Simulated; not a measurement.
**Single-point calculation, with input and output: CH$_{4}$FInSe**

CH$_{4}$FInSe, computed with RKS PBE-D4/def2-TZVPP.

The geometry comes from this level: PBE0-D4/def2-TZVP. Figures and captions count atoms from 1; the log counts them from 0 in places.

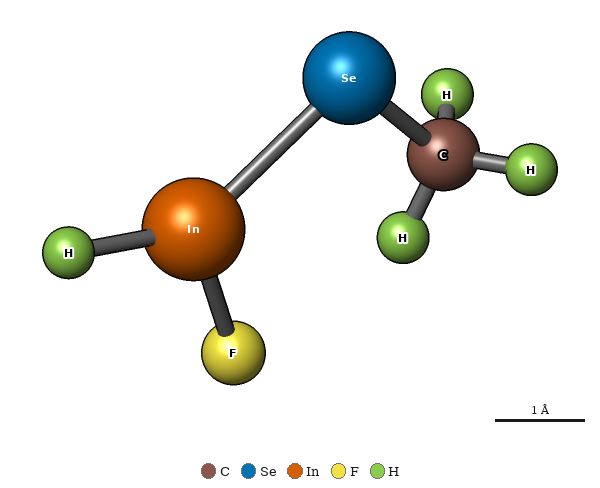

Fig. 1: The structure (ball-and-stick view, seen at a tilt). Sticks mark near contacts.

### Input file
```yaml
crystal:
  periodic: [false, false, false]
  atoms:
    - {symbol: C, position_ang: [-0.524820, 1.295277, -0.453094]}
    - {symbol: Se, position_ang: [-0.556288, 0.528608, 1.358248]}
    - {symbol: In, position_ang: [0.584360, -1.594339, 0.834880]}
    - {symbol: F, position_ang: [0.990316, -1.550169, -1.088767]}
    - {symbol: H, position_ang: [-1.554303, 1.471244, -0.756465]}
    - {symbol: H, position_ang: [0.021044, 2.234749, -0.405892]}
    - {symbol: H, position_ang: [-0.039000, 0.609991, -1.143873]}
    - {symbol: H, position_ang: [1.078711, -2.995361, 1.654953]}
basis:
  gaussian: {orbitals: def2-TZVPP}
hamiltonian: {xc: pbe, dispersion: d4}
output: {forces: true, orbitals: {seedname: orbitals}}
```

Run as:
```bash
dft run in.yaml --threads 4 --pin off --events-out ev --progress --plain --max-ram 10444MiB
```

### What the program printed
```
Functional definition: PBE
  name "PBE"
  cite "Perdew, Burke & Ernzerhof, Phys. Rev. Lett. 77, 3865 (1996) doi:10.1103/PhysRevLett.77.3865"
  parent pbe
  parameter kappa = 0.804
  parameter beta = 0.06672455060314922
  exchange = pbe_x(kappa = kappa, mu = beta*pi^2/3)
  correlation = pbe_c(beta = beta)
1347 factors; their error is unknown
mean field evaluation 1: about -74320.8169 eV, gradient 7.5e1 eV
mean field evaluation 2: about -74180.4033 eV, gradient 2.6e2 eV
mean field evaluation 4: about -74330.7762 eV, gradient 2.8e1 eV
mean field evaluation 8: about -74332.1529 eV, gradient 2.4e-1 eV
mean field evaluation 16: about -74332.1078 eV, gradient 2.8e-3 eV
mean field -74332.10781179 eV, -2731.6545779712 hartree, gradient 5.8e-5 eV, S^2 0.000000; 0 other end points of the search recorded, 0 dependent functions left out
the calculation of the forces begins
reference -74332.10786641 eV, -2731.6545799782 hartree; 37, 37 occupied and 179, 179 virtual orbitals, 1347 factors
Total energy: -74332.28187024 eV, -2731.6609745012 hartree
Atom 0 at    -0.524820     1.295277    -0.453094 Å, force    -0.002432     0.040497    -0.081484 eV/Å
Atom 1 at    -0.556288     0.528608     1.358248 Å, force    -0.127787     0.113137     0.330551 eV/Å
Atom 2 at     0.584360    -1.594339     0.834880 Å, force    -0.021723    -0.125486     0.372059 eV/Å
Atom 3 at     0.990316    -1.550169    -1.088767 Å, force     0.102517     0.010595    -0.484959 eV/Å
Atom 4 at    -1.554303     1.471244    -0.756465 Å, force    -0.203638     0.036227    -0.065325 eV/Å
Atom 5 at     0.021044     2.234749    -0.405892 Å, force     0.109191     0.187978     0.004617 eV/Å
Atom 6 at    -0.039000     0.609991    -1.143873 Å, force     0.097423    -0.136663    -0.140170 eV/Å
Atom 7 at     1.078711    -2.995361     1.654953 Å, force     0.046449    -0.126285     0.064710 eV/Å
Dipole moment:    -0.089037     0.060529     0.268401 e Å
```

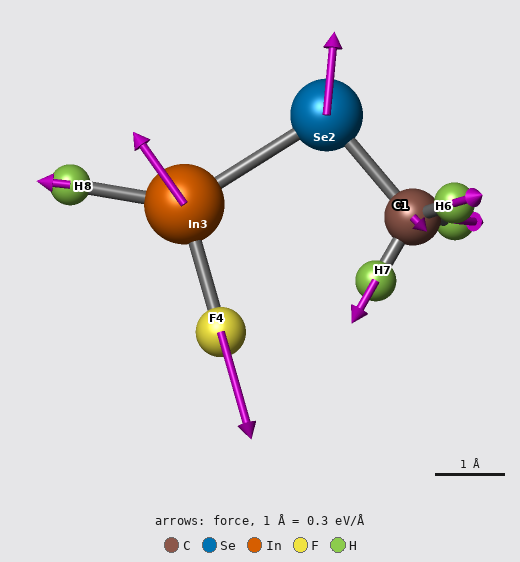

Fig. 2: Forces on the atoms as pink arrows (ball-and-stick view, seen on its broad side; atoms are numbered from 1 in the order of the input). The largest act on F4 (0.50 eV/Å); In3 (0.39 eV/Å); Se2 (0.37 eV/Å); H5, H6, H7 (0.22 eV/Å), among others. The geometry is not a stationary point of this energy.

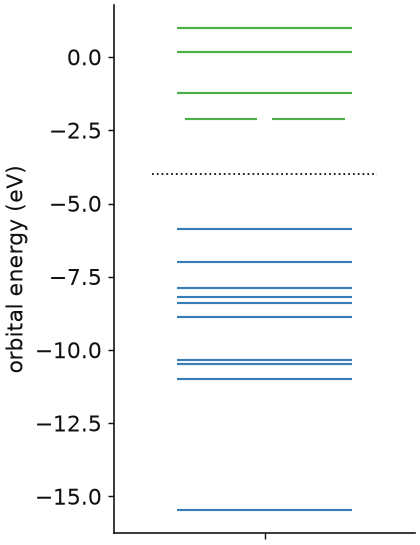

Fig. 3: Orbital energies near the frontier; the dotted line parts filled from empty levels, and levels within 0.02 eV of each other stand side by side. Highest filled −5.88 eV, lowest empty −2.12 eV, 3.76 eV apart.

### Summary

```tsv
quantity	value
outcome	converged
total energy	−74332.2819 eV
mean-field energy	−74332.1079 eV
dispersion energy	−0.1740 eV
SCF solution under orbital rotations	stable
HOMO	−5.88 eV
LUMO	−2.12 eV
largest force (length of the vector)	0.496 eV/Å
dipole moment	1.39 D
hardware	4 threads of Arm Neoverse V1, 23 GiB of memory available, shared host
wall time	2.5 s (CPU time 9.3 s)
peak memory	0.28 GiB
```
